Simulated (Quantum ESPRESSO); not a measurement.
**How the form of the Hubbard term moves the magnetism of GdIn**

Two starts of GdIn are run at each rung of the form of the Hubbard term.

Main program and level: Quantum ESPRESSO 7.5; PBE with U = 6 eV on Gd f (atomic projectors); plane waves with SSSP 1.3 efficiency PBE potentials, no spin-orbit coupling (settings of the first rung).

## 1. The starting structure

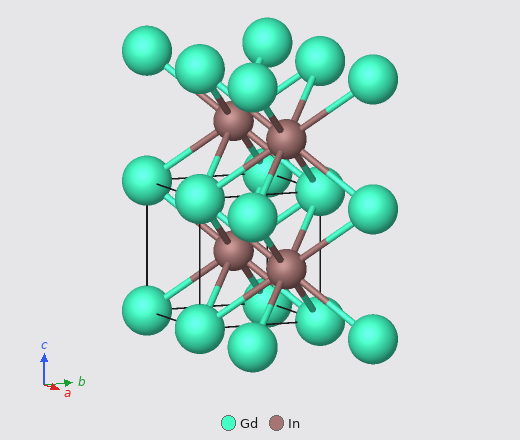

Start, viewed slightly off an axis; gadolinium teal, indium brown. 2×1×2 cells are drawn. Some periodic images of atoms are drawn too.

The cell comes from the Crystallography Open Database.

## 2. Rung 1, start ferro +

The input, pw.in:

```
&CONTROL
  calculation = 'scf'
  prefix = 'pwscf'
  outdir = './tmp'
  pseudo_dir = './pseudo'
  disk_io = 'nowf'
  tprnfor = .true.
  tstress = .true.
/
&SYSTEM
  ibrav = 0
  celldm(1) = 8
  nat = 2
  ntyp = 2
  ecutwfc = 50
  ecutrho = 400
  nbnd = 26
  occupations = 'smearing'
  smearing = 'fd'
  degauss = 0.00734986
  nspin = 2
  starting_magnetization(1) = 0.3889
  starting_magnetization(2) = 0
/
&ELECTRONS
  conv_thr = 4d-09
  electron_maxstep = 150
  mixing_beta = 0.3
/
ATOMIC_SPECIES
Gd    157.2500 Gd.paw.z_18.atompaw.wentzcovitch.v1.2.upf
In    114.8180 In.pbe-dn-rrkjus_psl.0.2.2.UPF
CELL_PARAMETERS alat
   0.9047063821646    0.0000000000000    0.0000000000000
   0.0000000000000    0.9047063821646    0.0000000000000
   0.0000000000000    0.0000000000000    0.9047063821646
ATOMIC_POSITIONS crystal
Gd      0.0000000000    0.0000000000    0.0000000000
In      0.5000000000    0.5000000000    0.5000000000
K_POINTS automatic
8 8 8 0 0 0
HUBBARD {atomic}
U Gd-4f 6.0000
```

Run with:

```bash
> OMP_NUM_THREADS=1 mpirun -n 4 pw.x -nk 4 -in pw.in > pw.out
```

What it wrote:

```text
Program PWSCF v.7.5 starts

     file Gd.paw.z_18.atompaw.wentzcovitch.v1.2.upf: wavefunction(s)  6S 0P 5D 0D 4F 0F renormalized
     file In.pbe-dn-rrkjus_psl.0.2.2.UPF: wavefunction(s)  5S renormalized
     Message from routine setup:
     using ibrav=0 with symmetry is DISCOURAGED, use correct ibrav instead

     K-points division:     npool     =       4
     Subspace diagonalization in iterative solution of the eigenvalue problem:

     bravais-lattice index     =            0
     lattice parameter (alat)  =       8.0000  a.u.
     unit-cell volume          =     379.1342 (a.u.)^3
     number of atoms/cell      =            2
     number of atomic types    =            2
     number of electrons       =        31.00
     number of Kohn-Sham states=           26
     kinetic-energy cutoff     =      50.0000  Ry
     charge density cutoff     =     400.0000  Ry
     scf convergence threshold =      4.0E-09
     mixing beta               =       0.3000
     number of iterations used =            8  plain     mixing
     Exchange-correlation= PBE
                           (   1   4   3   4   0   0   0)
     Hubbard projectors: atomic
     Hubbard parameters of DFT+U (Dudarev formulation) in eV:
     U(Gd-4f) =  6.0000

     Internal variables: lda_plus_u =T, lda_plus_u_kind = 0

     Internal variables: orbital_resolved =F, hub_pot_fix =F, apply_U = F

     celldm(1)=   8.000000  celldm(2)=   0.000000  celldm(3)=   0.000000
     celldm(4)=   0.000000  celldm(5)=   0.000000  celldm(6)=   0.000000

     crystal axes: (cart. coord. in units of alat)
               a(1) = (   0.904706   0.000000   0.000000 )
               a(2) = (   0.000000   0.904706   0.000000 )
               a(3) = (   0.000000   0.000000   0.904706 )

     reciprocal axes: (cart. coord. in units 2 pi/alat)
               b(1) = (  1.105331  0.000000  0.000000 )
               b(2) = (  0.000000  1.105331  0.000000 )
               b(3) = (  0.000000  0.000000  1.105331 )

     PseudoPot. # 1 for Gd read from file:
     Gd.paw.z_18.atompaw.wentzcovitch.v1.2.upf
     Pseudo is Projector augmented-wave + core cor, Zval = 18.0

     PseudoPot. # 2 for In read from file:
     In.pbe-dn-rrkjus_psl.0.2.2.UPF
     Pseudo is Ultrasoft + core correction, Zval = 13.0

     atomic species   valence    mass     pseudopotential
     Gd               18.00   157.25000     Gd( 1.00)
     In               13.00   114.81800     In( 1.00)

     Starting magnetic structure
     atomic species   magnetization
     Gd              0.389
     In              0.000

     48 Sym. Ops., with inversion, found

   Cartesian axes

     site n.     atom                  positions (alat units)
         1        Gd     tau(   1) = (   0.0000000   0.0000000   0.0000000  )
         2        In     tau(   2) = (   0.4523532   0.4523532   0.4523532  )

     number of k points=    35  Fermi-Dirac smearing, width (Ry)=  0.0073
                       cart. coord. in units 2pi/alat
        k(    1) = (   0.0000000   0.0000000   0.0000000), wk =   0.0019531
        k(    2) = (   0.0000000   0.0000000   0.1381664), wk =   0.0117188
        k(    3) = (   0.0000000   0.0000000   0.2763327), wk =   0.0117188
        k(    4) = (   0.0000000   0.0000000   0.4144991), wk =   0.0117188
        k(    5) = (   0.0000000   0.0000000  -0.5526655), wk =   0.0058594
        [... 30 further k-points ...]

     Dense  grid:    51219 G-vectors     FFT dimensions: (  48,  48,  48)

     Smooth grid:    18037 G-vectors     FFT dimensions: (  36,  36,  36)

     Generating pointlists ...
     new r_m :   0.3232 (alat units)  2.5855 (a.u.) for type    1
     new r_m :   0.3232 (alat units)  2.5855 (a.u.) for type    2

     Initial potential from superposition of free atoms

     starting charge      30.9911, renormalised to      31.0000

     STARTING HUBBARD OCCUPATIONS:

     =================== HUBBARD OCCUPATIONS ===================
     ------------------------ ATOM    1 ------------------------
     Tr[ns(  1)] (up, down, total) =   7.00000  0.00000  7.00000
     Atomic magnetic moment for atom   1 =   7.00000
     [... lines left out ...]
     Number of occupied Hubbard levels =    7.0000

     Atomic wfc used for Hubbard projectors are NOT orthogonalized

     Starting wfcs are   41 randomized atomic wfcs
     Checking if some PAW data can be deallocated...

     Self-consistent Calculation

     iteration #  1     ecut=    50.00 Ry     beta= 0.30
     Davidson diagonalization with overlap
     ethr =  1.00E-02,  avg # of iterations =  3.6

     =================== HUBBARD OCCUPATIONS ===================
     ------------------------ ATOM    1 ------------------------
     Tr[ns(  1)] (up, down, total) =   7.01003  0.02131  7.03135
     Atomic magnetic moment for atom   1 =   6.98872
     [... lines left out ...]
     Number of occupied Hubbard levels =    7.0313

     Threshold (ethr) on eigenvalues was too large:
     Diagonalizing with lowered threshold

     Davidson diagonalization with overlap
     ethr =  8.14E-04,  avg # of iterations =  1.8

     total energy              =    -828.77885628 Ry
     estimated scf accuracy    <       0.25522601 Ry

     total magnetization       =     7.87 Bohr mag/cell
     absolute magnetization    =     7.91 Bohr mag/cell

     iteration #  2     ecut=    50.00 Ry     beta= 0.30
     Davidson diagonalization with overlap
     ethr =  8.23E-04,  avg # of iterations =  2.1

     total energy              =    -828.89663375 Ry
     estimated scf accuracy    <       0.12760906 Ry

     total magnetization       =     7.75 Bohr mag/cell
     absolute magnetization    =     7.81 Bohr mag/cell

     [... further iterations left out ...]

     iteration # 12     ecut=    50.00 Ry     beta= 0.30
     Davidson diagonalization with overlap
     ethr =  8.24E-11,  avg # of iterations =  4.2

     total energy              =    -828.90642168 Ry
     estimated scf accuracy    <       0.00000001 Ry

     total magnetization       =     7.39 Bohr mag/cell
     absolute magnetization    =     7.49 Bohr mag/cell

     iteration # 13     ecut=    50.00 Ry     beta= 0.30
     Davidson diagonalization with overlap
     ethr =  4.80E-11,  avg # of iterations =  3.0

     Magnetic moment per site  (integrated on atomic sphere of radius R)
     atom   1 (R=0.323)  charge= 16.0169  magn=  7.2448
     atom   2 (R=0.323)  charge= 11.9546  magn= -0.0385

     End of self-consistent calculation

     =================== HUBBARD OCCUPATIONS ===================
     ------------------------ ATOM    1 ------------------------
     Tr[ns(  1)] (up, down, total) =   7.01099  0.01588  7.02688
     Atomic magnetic moment for atom   1 =   6.99511
     [... lines left out ...]
     Number of occupied Hubbard levels =    7.0269

     [... lines left out ...]
     the Fermi energy is    12.1489 ev

!    total energy              =    -828.90642170 Ry
     estimated scf accuracy    <          9.8E-10 Ry
     smearing contrib. (-TS)   =      -0.00340667 Ry
     internal energy E=F+TS    =    -828.90301503 Ry

     The total energy is F=E-TS. E is the sum of the following terms:
     one-electron contribution =    -141.98429506 Ry
     hartree contribution      =      95.02515764 Ry
     xc contribution           =     -71.25306771 Ry
     ewald contribution        =    -245.12009177 Ry
     Hubbard energy            =       0.00106427 Ry
     one-center paw contrib.   =    -465.57178239 Ry

     total magnetization       =     7.39 Bohr mag/cell
     absolute magnetization    =     7.49 Bohr mag/cell

     convergence has been achieved in  13 iterations

     Forces acting on atoms (cartesian axes, Ry/au):

     atom    1 type  1   force =     0.00000000    0.00000000    0.00000000
     atom    2 type  2   force =     0.00000000    0.00000000    0.00000000

     Total force =     0.000000     Total SCF correction =     0.000000

     Computing stress (Cartesian axis) and pressure

          total   stress  (Ry/bohr**3)                   (kbar)     P=        0.24
   0.00000162   0.00000000   0.00000000            0.24        0.00        0.00
   0.00000000   0.00000162   0.00000000            0.00        0.24        0.00
   0.00000000   0.00000000   0.00000162            0.00        0.00        0.24

=------------------------------------------------------------------------------=
   JOB DONE.
=------------------------------------------------------------------------------=
```

Elapsed: 34 s, on 4 MPI ranks of Intel Xeon Platinum 8488C (Sapphire Rapids), shared host; peak memory 0.88 GiB.

Spin moment in the atom's sphere by atom:

```tsv
atom	spin moment in the atom's sphere (μB)
Gd1	7.24
In2	-0.04
```

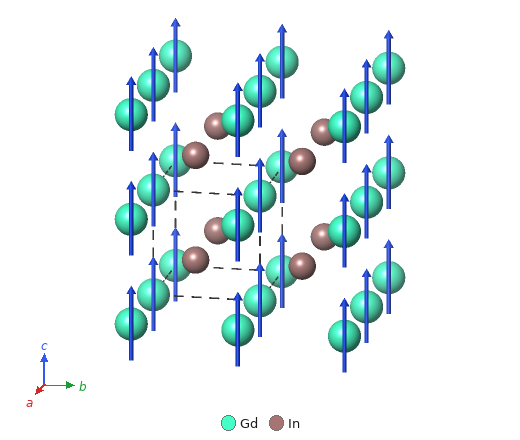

Spin moment in the atom's sphere as arrows, the longest 7.24 μB. Up and down stand for the sign. Arrows give size and sign along the axis of quantisation, drawn up and down the page. 2×2×2 cells are drawn. Some periodic images of atoms are drawn too.

This step gave:

```yaml
magnetization: 7.387 μB
final_state: ferromagnetic
```

## 3. Rung 1, start antiferro q=(1/2,1/2,1/2) +-

The wavevector q is in fractions of the reciprocal vectors of the crystal's primitive cell, as the cells of these inputs are built from it; moments change sign between cells as cos(2π q·R).

The input, pw.in:

```
&CONTROL
  calculation = 'scf'
  prefix = 'pwscf'
  outdir = './tmp'
  pseudo_dir = './pseudo'
  disk_io = 'nowf'
  tprnfor = .true.
  tstress = .true.
/
&SYSTEM
  ibrav = 0
  celldm(1) = 8
  nat = 4
  ntyp = 3
  ecutwfc = 50
  ecutrho = 400
  nbnd = 41
  occupations = 'smearing'
  smearing = 'fd'
  degauss = 0.00734986
  nspin = 2
  starting_magnetization(1) = 0.3889
  starting_magnetization(2) = -0.3889
  starting_magnetization(3) = 0
/
&ELECTRONS
  conv_thr = 8d-09
  electron_maxstep = 150
  mixing_beta = 0.3
/
ATOMIC_SPECIES
Gd1   157.2500 Gd.paw.z_18.atompaw.wentzcovitch.v1.2.upf
Gd2   157.2500 Gd.paw.z_18.atompaw.wentzcovitch.v1.2.upf
In    114.8180 In.pbe-dn-rrkjus_psl.0.2.2.UPF
CELL_PARAMETERS alat
   1.8094127643292    0.0000000000000    0.0000000000000
   0.9047063821646    0.9047063821646    0.0000000000000
   0.9047063821646    0.0000000000000    0.9047063821646
ATOMIC_POSITIONS crystal
Gd1     0.0000000000    0.0000000000    0.0000000000
Gd2     0.5000000000    0.0000000000    0.0000000000
In      0.7500000000    0.5000000000    0.5000000000
In      0.2500000000    0.5000000000    0.5000000000
K_POINTS automatic
4 8 8 0 0 0
HUBBARD {atomic}
U Gd1-4f 6.0000
U Gd2-4f 6.0000
```

What it wrote:

```text
     [... lines left out ...]
Program PWSCF v.7.5 starts
     [... lines left out ...]
     number of atoms/cell      =            4
     [... lines left out ...]
     number of electrons       =        62.00
     number of Kohn-Sham states=           41
     kinetic-energy cutoff     =      50.0000  Ry
     charge density cutoff     =     400.0000  Ry
     scf convergence threshold =      8.0E-09
     [... lines left out ...]
     48 Sym. Ops., with inversion, found
     [... lines left out ...]
     number of k points=    19  Fermi-Dirac smearing, width (Ry)=  0.0073
     [... lines left out ...]
     iteration # 12     ecut=    50.00 Ry     beta= 0.30
     [... lines left out ...]
     Magnetic moment per site  (integrated on atomic sphere of radius R)
     atom   1 (R=0.323)  charge= 16.0152  magn=  7.1836
     atom   2 (R=0.323)  charge= 16.0151  magn= -7.1836
     atom   3 (R=0.323)  charge= 11.9539  magn=  0.0000
     atom   4 (R=0.323)  charge= 11.9539  magn=  0.0000
     [... lines left out ...]
     Tr[ns(  1)] (up, down, total) =   7.01100  0.01510  7.02610
     [... lines left out ...]
     Tr[ns(  2)] (up, down, total) =   0.01510  7.01100  7.02610
     [... lines left out ...]
     the Fermi energy is    12.1089 ev
!    total energy              =   -1657.81094206 Ry
     estimated scf accuracy    <          1.9E-09 Ry
     smearing contrib. (-TS)   =      -0.00557360 Ry
     [... lines left out ...]
     total magnetization       =    -0.00 Bohr mag/cell
     absolute magnetization    =    14.68 Bohr mag/cell
     convergence has been achieved in  12 iterations
     [... lines left out ...]
     Total force =     0.000000     Total SCF correction =     0.000000
     [... lines left out ...]
          total   stress  (Ry/bohr**3)                   (kbar)     P=       -1.16
     [... lines left out ...]
```

Wall time 1.9 min (4 MPI ranks); peak memory 1.7 GiB.

Spin moment in the atom's sphere by atom:

```tsv
atom	spin moment in the atom's sphere (μB)
Gd1	7.18
Gd2	-7.18
In3	0.00
In4	0.00
```

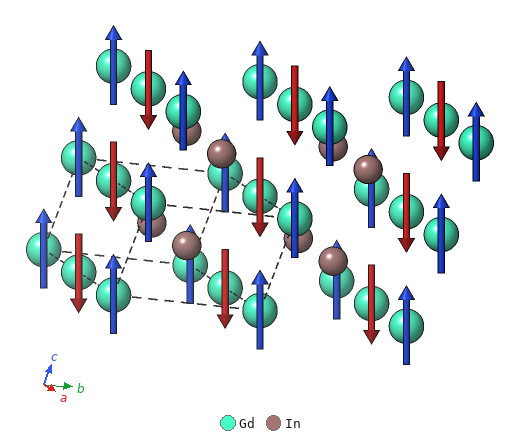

Spin moment in the atom's sphere as arrows, the longest 7.18 μB. Up and down stand for the sign. Arrows give size and sign along the axis of quantisation, drawn up and down the page. The two directions have two colours. 1×2×2 cells are drawn. Some periodic images of atoms are drawn too.

Numbers from this step:

```
magnetization : 0 μB
final state   : antiferromagnetic
```

## 4. Rung 2, start ferro +

The input, pw.in:

```
&CONTROL
  calculation = 'scf'
  prefix = 'pwscf'
  outdir = './tmp'
  pseudo_dir = './pseudo'
  disk_io = 'nowf'
/
&SYSTEM
  ibrav = 0
  celldm(1) = 8
  nat = 2
  ntyp = 2
  ecutwfc = 50
  ecutrho = 400
  nbnd = 26
  occupations = 'smearing'
  smearing = 'fd'
  degauss = 0.00734986
  nspin = 2
  starting_magnetization(1) = 0.3889
  starting_magnetization(2) = 0
/
&ELECTRONS
  conv_thr = 4d-09
  electron_maxstep = 150
  mixing_beta = 0.3
/
ATOMIC_SPECIES
Gd    157.2500 Gd.paw.z_18.atompaw.wentzcovitch.v1.2.upf
In    114.8180 In.pbe-dn-rrkjus_psl.0.2.2.UPF
CELL_PARAMETERS alat
   0.9047063821646    0.0000000000000    0.0000000000000
   0.0000000000000    0.9047063821646    0.0000000000000
   0.0000000000000    0.0000000000000    0.9047063821646
ATOMIC_POSITIONS crystal
Gd      0.0000000000    0.0000000000    0.0000000000
In      0.5000000000    0.5000000000    0.5000000000
K_POINTS automatic
8 8 8 0 0 0
HUBBARD {norm-atomic}
U Gd-4f 6.0000
```

What it wrote:

```text
     [... lines left out ...]
Program PWSCF v.7.5 starts
     [... lines left out ...]
     number of atoms/cell      =            2
     [... lines left out ...]
     number of electrons       =        31.00
     number of Kohn-Sham states=           26
     kinetic-energy cutoff     =      50.0000  Ry
     charge density cutoff     =     400.0000  Ry
     scf convergence threshold =      4.0E-09
     [... lines left out ...]
     48 Sym. Ops., with inversion, found
     [... lines left out ...]
     number of k points=    35  Fermi-Dirac smearing, width (Ry)=  0.0073
     [... lines left out ...]
     iteration # 13     ecut=    50.00 Ry     beta= 0.30
     [... lines left out ...]
     Magnetic moment per site  (integrated on atomic sphere of radius R)
     atom   1 (R=0.323)  charge= 16.0169  magn=  7.2448
     atom   2 (R=0.323)  charge= 11.9546  magn= -0.0385
     [... lines left out ...]
     Tr[ns(  1)] (up, down, total) =   6.99863  0.01589  7.01452
     [... lines left out ...]
     the Fermi energy is    12.1489 ev
!    total energy              =    -828.90369645 Ry
     estimated scf accuracy    <          5.8E-10 Ry
     smearing contrib. (-TS)   =      -0.00340636 Ry
     [... lines left out ...]
     total magnetization       =     7.39 Bohr mag/cell
     absolute magnetization    =     7.49 Bohr mag/cell
     convergence has been achieved in  13 iterations
```

Run time: 34 s. Hardware: 4 MPI ranks; peak memory 0.87 GiB; 2.3 min of CPU time.

Read from the output:

- magnetization: 7.387 μB
- final state: ferromagnetic
- largest moment: 7.245 μB

## 5. Rung 2, start antiferro q=(1/2,1/2,1/2) +-

The input, pw.in:

```
&CONTROL
  calculation = 'scf'
  prefix = 'pwscf'
  outdir = './tmp'
  pseudo_dir = './pseudo'
  disk_io = 'nowf'
/
&SYSTEM
  ibrav = 0
  celldm(1) = 8
  nat = 4
  ntyp = 3
  ecutwfc = 50
  ecutrho = 400
  nbnd = 41
  occupations = 'smearing'
  smearing = 'fd'
  degauss = 0.00734986
  nspin = 2
  starting_magnetization(1) = 0.3889
  starting_magnetization(2) = -0.3889
  starting_magnetization(3) = 0
/
&ELECTRONS
  conv_thr = 8d-09
  electron_maxstep = 150
  mixing_beta = 0.3
/
ATOMIC_SPECIES
Gd1   157.2500 Gd.paw.z_18.atompaw.wentzcovitch.v1.2.upf
Gd2   157.2500 Gd.paw.z_18.atompaw.wentzcovitch.v1.2.upf
In    114.8180 In.pbe-dn-rrkjus_psl.0.2.2.UPF
CELL_PARAMETERS alat
   1.8094127643292    0.0000000000000    0.0000000000000
   0.9047063821646    0.9047063821646    0.0000000000000
   0.9047063821646    0.0000000000000    0.9047063821646
ATOMIC_POSITIONS crystal
Gd1     0.0000000000    0.0000000000    0.0000000000
Gd2     0.5000000000    0.0000000000    0.0000000000
In      0.7500000000    0.5000000000    0.5000000000
In      0.2500000000    0.5000000000    0.5000000000
K_POINTS automatic
4 8 8 0 0 0
HUBBARD {norm-atomic}
U Gd1-4f 6.0000
U Gd2-4f 6.0000
```

What it wrote:

```text
     [... lines left out ...]
Program PWSCF v.7.5 starts
     [... lines left out ...]
     number of atoms/cell      =            4
     [... lines left out ...]
     number of electrons       =        62.00
     number of Kohn-Sham states=           41
     kinetic-energy cutoff     =      50.0000  Ry
     charge density cutoff     =     400.0000  Ry
     scf convergence threshold =      8.0E-09
     [... lines left out ...]
     48 Sym. Ops., with inversion, found
     [... lines left out ...]
     number of k points=    19  Fermi-Dirac smearing, width (Ry)=  0.0073
     [... lines left out ...]
     iteration # 13     ecut=    50.00 Ry     beta= 0.30
     [... lines left out ...]
     Magnetic moment per site  (integrated on atomic sphere of radius R)
     atom   1 (R=0.323)  charge= 16.0151  magn=  7.1835
     atom   2 (R=0.323)  charge= 16.0151  magn= -7.1835
     atom   3 (R=0.323)  charge= 11.9539  magn=  0.0000
     atom   4 (R=0.323)  charge= 11.9539  magn=  0.0000
     [... lines left out ...]
     Tr[ns(  1)] (up, down, total) =   6.99863  0.01512  7.01375
     [... lines left out ...]
     Tr[ns(  2)] (up, down, total) =   0.01511  6.99863  7.01375
     [... lines left out ...]
     the Fermi energy is    12.1089 ev
!    total energy              =   -1657.80549348 Ry
     estimated scf accuracy    <          3.6E-10 Ry
     smearing contrib. (-TS)   =      -0.00557375 Ry
     [... lines left out ...]
     total magnetization       =    -0.00 Bohr mag/cell
     absolute magnetization    =    14.68 Bohr mag/cell
     convergence has been achieved in  13 iterations
```

Elapsed: 1.8 min, on 4 MPI ranks; peak memory 1.7 GiB.

This step gave:

| Property | Result |
| --- | --- |
| magnetization | 0 μB |
| final state | antiferromagnetic |
| largest moment | 7.184 μB |

(Part 1 of 3 ends here.)

[Logs and program files are shortened in this print: banners, set-up blocks, solver, clock and traceback lines can be left out without a mark of their own.]

[Logs are printed without paths, hosts, clocks, repeated set-up lines and the standing remarks that a program may print on its own settings, such as how far it seeks lower states.]

[Hosts, paths, dates, database ids (printed as entryN), source tags and the programs' standing remarks are cut or masked in the printed files.]

[Where a cell is said to come from a database of computed structures, the database is the Materials Project.]
